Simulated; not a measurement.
# CH₅ClGeO₂: single points with varied inputs

Aim: run CH₅ClGeO₂ under a spread of inputs, and see what each costs and gives.

Computed with an electronic-structure code, Gaussian basis. Level: the settings change from run to run.

## (1) The geometry

The geometry comes from an earlier relaxation with PBE0-D4/def2-TZVP; it is a stationary point, not always the lowest conformer.

SMILES `C[O][GeH]([OH])[Cl]`, 10 atoms, charge 0, spin multiplicity 1.

Atoms are counted from 1 here; the program's logs count them from 0.

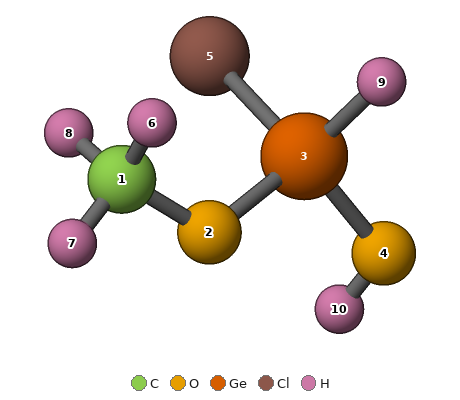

The geometry (carbon green, oxygen amber, germanium orange, chlorine brown, hydrogen pink); atoms are numbered from 1 in the order of the file.

## (2) r2SCAN0/x2c-TZVPPall

This run has charge -1, multiplicity 2, restricted open-shell orbitals, atoms shaken by 0.15 Å, D4 dispersion.

Contents of in.yaml:

```yaml
crystal:
  periodic: [false, false, false]
  atoms:
    - {symbol: C, position_ang: [-1.059264, -1.300867, -0.273638]}
    - {symbol: O, position_ang: [0.087339, -0.751149, -0.001085]}
    - {symbol: Ge, position_ang: [0.556327, 0.700534, 0.408903]}
    - {symbol: O, position_ang: [2.282467, 1.107379, 0.495098]}
    - {symbol: Cl, position_ang: [-0.506694, 1.991559, -0.602809]}
    - {symbol: H, position_ang: [-1.786708, -1.494545, 0.409078]}
    - {symbol: H, position_ang: [-0.955571, -2.090149, -0.678874]}
    - {symbol: H, position_ang: [-1.482116, -0.640052, -0.653259]}
    - {symbol: H, position_ang: [-0.027607, 1.198034, 1.963034]}
    - {symbol: H, position_ang: [2.281824, 0.662180, -0.334393]}
basis:
  gaussian: {orbitals: x2c-TZVPPall}
total_charge: -1
magnetization: {spin_polarized: false, initial_magnetization: 1}
hamiltonian: {xc: {name: r2SCAN0}, dispersion: d4}
output: {forces: true}
```

Started as:

```
$ dft run in.yaml --threads 4 --pin off --events-out ev --progress --plain --max-ram 10444MiB
```

The program printed (excerpt; [...] marks lines left out):

```text
Functional definition: r2SCAN0
  name "r2SCAN0"
  cite "Bursch, Neugebauer, Ehlert & Grimme, J. Chem. Phys. 156, 134105 (2022) doi:10.1063/5.0086040"
  cite "Furness, Kaplan, Ning, Perdew & Sun, J. Phys. Chem. Lett. 11, 8208 (2020) doi:10.1021/acs.jpclett.0c02405"
  cite "Furness, Kaplan, Ning, Perdew & Sun, J. Phys. Chem. Lett. 11, 9248 (2020) doi:10.1021/acs.jpclett.0c03077"
  parent r2scan
[...]
1503 factors; their error is unknown
[...]
mean field -74881.10665721 eV, -2751.8299134155 hartree, gradient 4.7e-5 eV, S^2 0.750000; 0 other end points of the search recorded, 0 dependent functions left out
[...]
reference -74881.10666797 eV, -2751.8299138109 hartree; 39, 38 occupied and 214, 215 virtual orbitals, 1503 factors
Total energy: -74881.18178465 eV, -2751.8326742979 hartree
Relativity: scalar
Atom 0 at    -1.059264    -1.300867    -0.273638 Å, force     2.383590    -0.210903     7.887066 eV/Å
Atom 1 at     0.087339    -0.751149    -0.001085 Å, force     2.131765    -6.791698     0.954331 eV/Å
Atom 2 at     0.556327     0.700534     0.408903 Å, force     4.336938     4.208916     6.182900 eV/Å
Atom 3 at     2.282467     1.107379     0.495098 Å, force     1.085898     1.301083     2.520968 eV/Å
Atom 4 at    -0.506694     1.991559    -0.602809 Å, force    -4.094446     4.580935    -3.480640 eV/Å
Atom 5 at    -1.786708    -1.494545     0.409078 Å, force    -1.548856    -0.836939     4.046032 eV/Å
Atom 6 at    -0.955571    -2.090149    -0.678874 Å, force     1.252846   -10.017067    -6.284750 eV/Å
Atom 7 at    -1.482116    -0.640052    -0.653259 Å, force    -7.617220     9.532347    -8.162433 eV/Å
Atom 8 at    -0.027607     1.198034     1.963034 Å, force     0.426840    -0.877551    -1.170935 eV/Å
Atom 9 at     2.281824     0.662180    -0.334393 Å, force     1.642645    -0.889123    -2.492541 eV/Å
Dipole moment:    -0.924702    -0.366231    -0.112788 e Å
```

It took 14 s on 4 threads of Intel Xeon Platinum 8259CL at 2.50GHz, shared host; peak memory 1.1 GiB.

Largest force 14.680 eV/Å.

## (3) PBE0/x2c-TZVPPall

This run has atoms shaken by 0.03 Å, finite nuclei, a point charge of 0.50 e beside it, D4 dispersion.

Contents of in.yaml:

```yaml
crystal:
  periodic: [false, false, false]
  atoms:
    - {symbol: C, position_ang: [-1.048236, -1.227855, -0.335948]}
    - {symbol: O, position_ang: [0.285168, -0.748214, -0.068554]}
    - {symbol: Ge, position_ang: [0.516631, 0.828514, 0.520701]}
    - {symbol: O, position_ang: [2.254314, 1.104470, 0.479618]}
    - {symbol: Cl, position_ang: [-0.461839, 2.245241, -0.832656]}
    - {symbol: H, position_ang: [-1.682007, -1.257197, 0.552878]}
    - {symbol: H, position_ang: [-0.988282, -2.240220, -0.785962]}
    - {symbol: H, position_ang: [-1.549166, -0.633101, -1.040912]}
    - {symbol: H, position_ang: [0.041364, 1.070015, 1.963354]}
    - {symbol: H, position_ang: [2.692888, 0.866855, -0.334018]}
basis:
  gaussian: {orbitals: x2c-TZVPPall, nuclear_model: gaussian, point_charges: [{charge: 0.50, position_ang: [7.418, 0.341, 0.472]}]}
hamiltonian: {xc: {name: PBE0}, dispersion: d4}
```

Same command.

The program printed:

```text
Functional definition: PBE0
  name "PBE0"
  cite "Adamo & Barone, J. Chem. Phys. 110, 6158 (1999) doi:10.1063/1.478522"
  cite "Perdew, Burke & Ernzerhof, Phys. Rev. Lett. 77, 3865 (1996) doi:10.1103/PhysRevLett.77.3865"
  parent pbe
  parameter a = 0.25
  parameter kappa = 0.804
  parameter beta = 0.06672455060314922
  exchange = (1 - a)*pbe_x(kappa = kappa, mu = beta*pi^2/3) + a*exact_x
  correlation = pbe_c(beta = beta)
1503 factors; their error is unknown
mean field evaluation 1: about -74866.9845 eV, gradient 7.4e1 eV
mean field evaluation 2: about -74850.2116 eV, gradient 1.2e2 eV
mean field evaluation 4: about -74875.9307 eV, gradient 5.2e0 eV
mean field evaluation 8: about -74875.9814 eV, gradient 1.7e-1 eV
mean field evaluation 16: about -74876.1590 eV, gradient 2.1e-4 eV
mean field -74876.15897964 eV, -2751.6480896184 hartree, gradient 3.7e-5 eV, S^2 0.000000; 0 other end points of the search recorded, 0 dependent functions left out
reference -74876.15901071 eV, -2751.6480907603 hartree; 38, 38 occupied and 215, 215 virtual orbitals, 1503 factors
Total energy: -74876.34778554 eV, -2751.6550281072 hartree
Relativity: scalar
```

Wall time 4 s (4 threads of Intel Xeon Platinum 8259CL at 2.50GHz, shared host); peak memory 0.59 GiB.

## (4) PBE0/def2-SVPD

Set apart from the defaults: high accuracy.

Contents of in.yaml:

```yaml
crystal:
  periodic: [false, false, false]
  atoms:
    - {symbol: C, position_ang: [-1.049121, -1.233818, -0.362739]}
    - {symbol: O, position_ang: [0.258450, -0.776817, -0.083684]}
    - {symbol: Ge, position_ang: [0.540274, 0.847820, 0.524862]}
    - {symbol: O, position_ang: [2.271610, 1.097157, 0.475404]}
    - {symbol: Cl, position_ang: [-0.464643, 2.208724, -0.807194]}
    - {symbol: H, position_ang: [-1.666472, -1.281747, 0.542296]}
    - {symbol: H, position_ang: [-0.963650, -2.241701, -0.772614]}
    - {symbol: H, position_ang: [-1.553447, -0.598762, -1.098423]}
    - {symbol: H, position_ang: [0.051372, 1.092172, 1.949958]}
    - {symbol: H, position_ang: [2.658728, 0.835874, -0.364865]}
basis:
  gaussian: {orbitals: def2-SVPD}
hamiltonian: {xc: {name: PBE0}}
accuracy: high
output: {forces: true}
```

Launched as before.

The program printed (excerpt; [...] marks lines left out):

```text
Functional definition: PBE0
  name "PBE0"
  cite "Adamo & Barone, J. Chem. Phys. 110, 6158 (1999) doi:10.1063/1.478522"
  cite "Perdew, Burke & Ernzerhof, Phys. Rev. Lett. 77, 3865 (1996) doi:10.1103/PhysRevLett.77.3865"
  parent pbe
[...]
3358 factors; integrals over basis functions are off by at most 4.3e-9 eV
[...]
mean field -74224.42211101 eV, -2727.6972014593 hartree, gradient 7.7e-8 eV, S^2 0.000000; 0 other end points of the search recorded, 0 dependent functions left out
[...]
reference -74224.42211444 eV, -2727.6972015854 hartree; 38, 38 occupied and 133, 133 virtual orbitals, 3358 factors
Total energy: -74224.42211444 eV, -2727.6972015854 hartree
Atom 0 at    -1.049121    -1.233818    -0.362739 Å, force     0.259392     0.021545     0.040694 eV/Å
Atom 1 at     0.258450    -0.776817    -0.083684 Å, force    -0.127307    -0.118540    -0.066114 eV/Å
Atom 2 at     0.540274     0.847820     0.524862 Å, force    -0.028264    -0.023840     0.349396 eV/Å
Atom 3 at     2.271610     1.097157     0.475404 Å, force     0.137790     0.020595     0.004949 eV/Å
Atom 4 at    -0.464643     2.208724    -0.807194 Å, force    -0.147858     0.191167    -0.188119 eV/Å
Atom 5 at    -1.666472    -1.281747     0.542296 Å, force    -0.122433    -0.006982     0.197055 eV/Å
Atom 6 at    -0.963650    -2.241701    -0.772614 Å, force     0.006944    -0.221291    -0.091038 eV/Å
Atom 7 at    -1.553447    -0.598762    -1.098423 Å, force    -0.099133     0.141794    -0.163501 eV/Å
Atom 8 at     0.051372     1.092172     1.949958 Å, force    -0.002552     0.001550    -0.020813 eV/Å
Atom 9 at     2.658728     0.835874    -0.364865 Å, force     0.123421    -0.005998    -0.062509 eV/Å
Dipole moment:    -0.187250    -0.254969     0.024928 e Å
```

Run time: 13 s. Hardware: 4 threads of Intel Xeon Platinum 8259CL at 2.50GHz, shared host; peak memory 1 GiB.

Largest force 0.351 eV/Å, dipole 1.52 D.

## (5) r2SCAN50/ANO-RCC-VTZP

Set apart from the defaults: density fitting with cc-pVTZ-jkfit, D3(BJ) with three-body dispersion, high accuracy.

in.yaml: that of step 4 with these lines changed.

```diff
@@ -14,4 +14,4 @@
 basis:
-  gaussian: {orbitals: def2-SVPD}
-hamiltonian: {xc: {name: PBE0}}
+  gaussian: {orbitals: ANO-RCC-VTZP, fitting: {mean_field: cc-pVTZ-jkfit}}
+hamiltonian: {xc: {name: r2SCAN50}, dispersion: d3bjatm}
 accuracy: high
```

Launched as before.

The program printed (excerpt; [...] marks lines left out):

```text
Functional definition: r2SCAN50
  name "r2SCAN50"
  cite "Bursch, Neugebauer, Ehlert & Grimme, J. Chem. Phys. 156, 134105 (2022) doi:10.1063/5.0086040"
  cite "Furness, Kaplan, Ning, Perdew & Sun, J. Phys. Chem. Lett. 11, 8208 (2020) doi:10.1021/acs.jpclett.0c02405"
  cite "Furness, Kaplan, Ning, Perdew & Sun, J. Phys. Chem. Lett. 11, 9248 (2020) doi:10.1021/acs.jpclett.0c03077"
  parent r2scan
[...]
715 factors; integrals over basis functions are off by at most 5.0e-1 eV
[...]
mean field -74886.67824772 eV, -2752.0346655900 hartree, gradient 7.4e-8 eV, S^2 0.000000; 0 other end points of the search recorded, 0 dependent functions left out
[...]
reference -74886.67824947 eV, -2752.0346656544 hartree; 38, 38 occupied and 199, 199 virtual orbitals, 715 factors
Total energy: -74886.75756123 eV, -2752.0375803077 hartree
Relativity: scalar
Atom 0 at    -1.049121    -1.233818    -0.362739 Å, force     0.084868     0.019542     0.011078 eV/Å
Atom 1 at     0.258450    -0.776817    -0.083684 Å, force    -0.352861     0.567236     0.152543 eV/Å
Atom 2 at     0.540274     0.847820     0.524862 Å, force     0.287803    -0.317869    -0.032845 eV/Å
Atom 3 at     2.271610     1.097157     0.475404 Å, force    -0.525462    -0.300210    -0.635917 eV/Å
Atom 4 at    -0.464643     2.208724    -0.807194 Å, force     0.200316    -0.268246     0.241576 eV/Å
Atom 5 at    -1.666472    -1.281747     0.542296 Å, force     0.241994     0.031902    -0.287193 eV/Å
Atom 6 at    -0.963650    -2.241701    -0.772614 Å, force    -0.009207     0.356190     0.147486 eV/Å
Atom 7 at    -1.553447    -0.598762    -1.098423 Å, force     0.204232    -0.193195     0.246771 eV/Å
Atom 8 at     0.051372     1.092172     1.949958 Å, force     0.138758    -0.082079    -0.459885 eV/Å
Atom 9 at     2.658728     0.835874    -0.364865 Å, force    -0.270442     0.186729     0.616385 eV/Å
Dipole moment:    -0.206686    -0.246929     0.030070 e Å
```

Wall time 20 s (4 threads of Intel Xeon Platinum 8259CL at 2.50GHz, shared host); peak memory 0.7 GiB.

Largest force 0.878 eV/Å, dipole 1.55 D.

## (6) SVWN5/x2c-TZVPPall

in.yaml: that of step 5 with these lines changed.

```diff
@@ -14,5 +14,3 @@
 basis:
-  gaussian: {orbitals: ANO-RCC-VTZP, fitting: {mean_field: cc-pVTZ-jkfit}}
-hamiltonian: {xc: {name: r2SCAN50}, dispersion: d3bjatm}
-accuracy: high
-output: {forces: true}
+  gaussian: {orbitals: x2c-TZVPPall}
+hamiltonian: {xc: {name: SVWN5}}
```

Launched as before.

The program printed:

```text
Functional definition: SVWN5
  name "SVWN5"
  cite "Dirac, Proc. Camb. Phil. Soc. 26, 376 (1930) doi:10.1017/S0305004100016108"
  cite "Slater, Phys. Rev. 81, 385 (1951) doi:10.1103/PhysRev.81.385"
  cite "Vosko, Wilk & Nusair, Can. J. Phys. 58, 1200 (1980) doi:10.1139/p80-159"
  exchange = slater_x
  correlation = vwn5_c
1454 factors; their error is unknown
mean field evaluation 1: about -74709.6904 eV, gradient 9.3e1 eV
mean field evaluation 2: about -74626.9944 eV, gradient 2.2e2 eV
mean field evaluation 4: about -74723.4570 eV, gradient 2.0e1 eV
mean field evaluation 8: about -74724.1055 eV, gradient 2.4e-1 eV
mean field evaluation 16: about -74724.0880 eV, gradient 3.3e-4 eV
mean field -74724.08800255 eV, -2746.0595842879 hartree, gradient 8.5e-5 eV, S^2 0.000000; 0 other end points of the search recorded, 0 dependent functions left out
reference -74724.08804236 eV, -2746.0595857508 hartree; 38, 38 occupied and 215, 215 virtual orbitals, 1454 factors
Total energy: -74724.08804236 eV, -2746.0595857508 hartree
Relativity: scalar
```

Wall time 2 s (4 threads of Intel Xeon Platinum 8259CL at 2.50GHz, shared host).

## (7) CCSD(T)/STO-3G

Set apart from the defaults: multiplicity 3, the search for lower states set to off.

in.yaml: that of step 6 with these lines changed.

```diff
@@ -14,3 +14,6 @@
 basis:
-  gaussian: {orbitals: x2c-TZVPPall}
-hamiltonian: {xc: {name: SVWN5}}
+  gaussian: {orbitals: STO-3G}
+magnetization: {spin_polarized: true, initial_magnetization: 2}
+hamiltonian: {xc: {name: HF}}
+correlation: {method: ccsd_t}
+scf: {lower_state_search: off}
```

The command is unchanged.

The program printed (excerpt; [...] marks lines left out):

```text
Functional definition: HF
  name "HF"
  cite "Fock, Z. Phys. 61, 126 (1930) doi:10.1007/BF01340294"
  parent pbe
[...]
568 factors; integrals over basis functions are off by at most 4.4e-5 eV
[...]
mean field -73312.15143531 eV, -2694.1718724867 hartree, gradient 3.2e-6 eV, S^2 2.009758; 0 other end points of the search recorded, 0 dependent functions left out
17 core orbitals not correlated: weight in the atoms' cores, before any rotation towards them, 1.000 or more for the frozen orbitals, at most 0.000 for the correlated occupied ones
reference -73312.15143531 eV, -2694.1718724867 hartree; 22, 20 occupied and 8, 10 virtual orbitals, 568 factors
second order -3.85522468 eV of doubles, -0.00000000 eV of singles
cycle   1  -4.63439876 eV  change   -7.8e-1 eV  update   8.7e-2
[...]
cycle  15  -5.16173322 eV  change   -1.4e-5 eV  update   1.9e-5
perturbative correction -0.11414765 eV, -0.0041948488 hartree
Total energy: -73317.42731618 eV, -2694.3657575325 hartree
Checks for a lower state left out: stability, starts, cluster_reference, orbital_swaps, neighbouring_geometries, increment
```

Run time: 1.1 s. Hardware: 4 threads of Intel Xeon Platinum 8259CL at 2.50GHz, shared host.

⟨S²⟩ 2.010, T1 0.014.

## (8) B2GP-PLYP/cc-pVTZ

Set apart from the defaults: high accuracy.

in.yaml: that of step 7 with these lines changed.

```diff
@@ -14,6 +14,5 @@
 basis:
-  gaussian: {orbitals: STO-3G}
-magnetization: {spin_polarized: true, initial_magnetization: 2}
-hamiltonian: {xc: {name: HF}}
-correlation: {method: ccsd_t}
-scf: {lower_state_search: off}
+  gaussian: {orbitals: cc-pVTZ}
+hamiltonian: {xc: {name: B2GP-PLYP}}
+accuracy: high
+output: {forces: true}
```

Same command.

The program printed (excerpt; [...] marks lines left out):

```text
Functional definition: B2GP-PLYP
  name "B2GP-PLYP"
  cite "Karton, Tarnopolsky, Lamère, Schatz & Martin, J. Phys. Chem. A 112, 12868 (2008) doi:10.1021/jp801805p"
  cite "Becke, Phys. Rev. A 38, 3098 (1988) doi:10.1103/PhysRevA.38.3098"
  cite "Lee, Yang & Parr, Phys. Rev. B 37, 785 (1988) doi:10.1103/PhysRevB.37.785"
[...]
4133 factors; integrals over basis functions are off by at most 8.8e-9 eV
[...]
mean field -74224.25714471 eV, -2727.6911390595 hartree, gradient 3.9e-8 eV, S^2 0.000000; 0 other end points of the search recorded, 0 dependent functions left out
17 core orbitals not correlated: weight in the atoms' cores, before any rotation towards them, 1.000 or more for the frozen orbitals, at most 0.000 for the correlated occupied ones
reference -74224.25716603 eV, -2727.6911398432 hartree; 21, 21 occupied and 199, 199 virtual orbitals, 4133 factors
[...]
Atom 0 at    -1.049121    -1.233818    -0.362739 Å, force    -0.388258    -0.186255    -0.106851 eV/Å
Atom 1 at     0.258450    -0.776817    -0.083684 Å, force     0.202448     0.207926     0.098464 eV/Å
Atom 2 at     0.540274     0.847820     0.524862 Å, force     0.055556    -0.104542     0.132799 eV/Å
Atom 3 at     2.271610     1.097157     0.475404 Å, force    -0.073336    -0.032683    -0.064815 eV/Å
Atom 4 at    -0.464643     2.208724    -0.807194 Å, force    -0.019033     0.030263    -0.008622 eV/Å
Atom 5 at    -1.666472    -1.281747     0.542296 Å, force     0.105131     0.013529    -0.149610 eV/Å
Atom 6 at    -0.963650    -2.241701    -0.772614 Å, force    -0.019406     0.175185     0.074802 eV/Å
Atom 7 at    -1.553447    -0.598762    -1.098423 Å, force     0.088518    -0.108384     0.130407 eV/Å
Atom 8 at     0.051372     1.092172     1.949958 Å, force     0.074518    -0.025739    -0.193988 eV/Å
Atom 9 at     2.658728     0.835874    -0.364865 Å, force    -0.026137     0.030700     0.087415 eV/Å
Dipole moment:    -0.163870    -0.256129     0.010543 e Å
```

It took 56 s on 4 threads of Intel Xeon Platinum 8259CL at 2.50GHz, shared host; peak memory 1.9 GiB.

Largest force 0.444 eV/Å, dipole 1.46 D.

## (9) wB97X/aug-cc-pVTZ

This run has the search for lower states set to light.

in.yaml: that of step 8 with these lines changed.

```diff
@@ -14,5 +14,4 @@
 basis:
-  gaussian: {orbitals: cc-pVTZ}
-hamiltonian: {xc: {name: B2GP-PLYP}}
-accuracy: high
-output: {forces: true}
+  gaussian: {orbitals: aug-cc-pVTZ}
+hamiltonian: {xc: {name: wB97X}}
+scf: {lower_state_search: light}
```

The command is unchanged.

The program printed (excerpt; [...] marks lines left out):

```text
Functional definition: wB97X
  name "wB97X"
  cite "Chai & Head-Gordon, J. Chem. Phys. 128, 084106 (2008) doi:10.1063/1.2834918"
  cite "Becke, J. Chem. Phys. 107, 8554 (1997) doi:10.1063/1.475007"
[...]
  # The coefficients of nought are those of the uniform gas.
[...]
      + exact_x_lr(omega)
[...]
      + integral(e_c_pw_opposite_spin*poly(b97_u_opposite, 1, cos1, cos2, cos3, cos4))
1780 factors; their error is unknown
535 factors; integrals over basis functions are off by at most 2.2e-5 eV
[...]
mean field -74259.48864852 eV, -2728.9858729440 hartree, gradient 2.3e-5 eV, S^2 0.000000; 0 other end points of the search recorded, 0 dependent functions left out
reference -74259.48859454 eV, -2728.9858709603 hartree; 38, 38 occupied and 324, 324 virtual orbitals, 1780 factors
Total energy: -74259.48859454 eV, -2728.9858709603 hartree
```

It took 16 s on 4 threads of Intel Xeon Platinum 8259CL at 2.50GHz, shared host; peak memory 1.5 GiB.

## (10) PBE0-DH/def2-mTZVPP

This run has relativity set to none, high accuracy.

in.yaml: that of step 9 with these lines changed.

```diff
@@ -14,4 +14,5 @@
 basis:
-  gaussian: {orbitals: aug-cc-pVTZ}
-hamiltonian: {xc: {name: wB97X}}
-scf: {lower_state_search: light}
+  gaussian: {orbitals: def2-mTZVPP}
+hamiltonian: {xc: {name: PBE0-DH}, pseudopotentials: {relativity: none}}
+accuracy: high
+output: {forces: true}
```

Same command.

The program printed (excerpt; [...] marks lines left out):

```text
Functional definition: PBE0-DH
  name "PBE0-DH"
  cite "Brémond & Adamo, J. Chem. Phys. 135, 024106 (2011) doi:10.1063/1.3604569"
  cite "Perdew, Burke & Ernzerhof, Phys. Rev. Lett. 77, 3865 (1996) doi:10.1103/PhysRevLett.77.3865"
[...]
3139 factors; integrals over basis functions are off by at most 1.1e-8 eV
[...]
mean field -74233.36810845 eV, -2728.0259608013 hartree, gradient 6.2e-8 eV, S^2 0.000000; 0 other end points of the search recorded, 0 dependent functions left out
17 core orbitals not correlated: weight in the atoms' cores, before any rotation towards them, 1.000 or more for the frozen orbitals, at most 0.000 for the correlated occupied ones
reference -74233.36811009 eV, -2728.0259608617 hartree; 21, 21 occupied and 117, 117 virtual orbitals, 3139 factors
second order -31.69379698 eV of doubles, -0.00000000 eV of singles
[...]
Total energy: -74237.32983471 eV, -2728.1715515563 hartree
Atom 0 at    -1.049121    -1.233818    -0.362739 Å, force    -0.111459    -0.051895    -0.025509 eV/Å
Atom 1 at     0.258450    -0.776817    -0.083684 Å, force    -0.064369     0.129875     0.047633 eV/Å
Atom 2 at     0.540274     0.847820     0.524862 Å, force    -0.003525    -0.094272     0.123005 eV/Å
Atom 3 at     2.271610     1.097157     0.475404 Å, force    -0.042985    -0.067720    -0.168941 eV/Å
Atom 4 at    -0.464643     2.208724    -0.807194 Å, force     0.008691    -0.016163     0.026449 eV/Å
Atom 5 at    -1.666472    -1.281747     0.542296 Å, force     0.098086     0.010032    -0.102098 eV/Å
Atom 6 at    -0.963650    -2.241701    -0.772614 Å, force     0.006519     0.124124     0.052208 eV/Å
Atom 7 at    -1.553447    -0.598762    -1.098423 Å, force     0.082353    -0.066841     0.082559 eV/Å
Atom 8 at     0.051372     1.092172     1.949958 Å, force     0.061073    -0.022728    -0.191252 eV/Å
Atom 9 at     2.658728     0.835874    -0.364865 Å, force    -0.034385     0.055589     0.155946 eV/Å
Dipole moment:    -0.178011    -0.265109     0.032929 e Å
```

Wall time 22 s (4 threads of Intel Xeon Platinum 8259CL at 2.50GHz, shared host); peak memory 0.9 GiB.

Largest force 0.202 eV/Å, dipole 1.54 D.

## (11) The runs in one table

| level | charge | multiplicity | geometry | functions | energy (eV) | time |
| --- | --- | --- | --- | --- | --- | --- |
| r2SCAN0/x2c-TZVPPall | -1 | 2 | shaken | 253 | -74881.182 | 14 s |
| PBE0/x2c-TZVPPall | 0 | 1 | shaken, point charge | 253 | -74876.348 | 4 s |
| PBE0/def2-SVPD | 0 | 1 | relaxed | 171 | -74224.422 | 13 s |
| r2SCAN50/ANO-RCC-VTZP | 0 | 1 | relaxed | 237 | -74886.758 | 20 s |
| SVWN5/x2c-TZVPPall | 0 | 1 | relaxed | 253 | -74724.088 | 2 s |
| CCSD(T)/STO-3G | 0 | 3 | relaxed | 47 | -73317.427 | 1.1 s |
| B2GP-PLYP/cc-pVTZ | 0 | 1 | relaxed | 237 | -74235.961 | 56 s |
| wB97X/aug-cc-pVTZ | 0 | 1 | relaxed | 362 | -74259.489 | 16 s |
| PBE0-DH/def2-mTZVPP | 0 | 1 | relaxed | 155 | -74237.330 | 22 s |

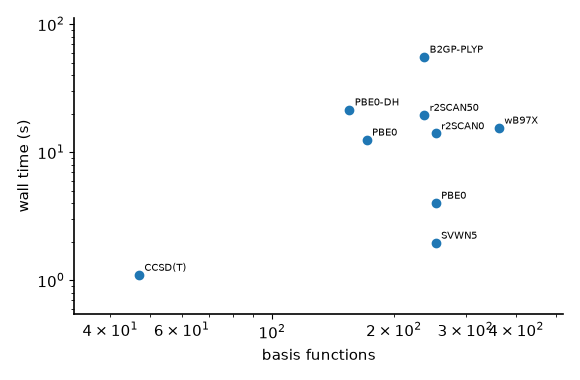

Wall time against the number of basis functions (shared host).

## (12) Summary of results

| quantity | value |
| --- | --- |
| runs | 9 |
| quickest | CCSD(T)/STO-3G, 1.1 s |
| slowest | B2GP-PLYP/cc-pVTZ, 56 s |
| spread of total energies, same state and geometry | 662.3 eV |
| dipole, same state and geometry | 1.46 to 1.55 D |

What this shows: Run time spans a factor of 50, from CCSD(T)/STO-3G to B2GP-PLYP/cc-pVTZ. The totals spread over 662 eV; they can't be compared across methods or bases. At the PBE0-D4/def2-TZVP geometry and in the same state, other levels leave forces up to 0.88 eV/Å (r2SCAN50/ANO-RCC-VTZP). The dipole changes by 6 % between the lowest and highest value.
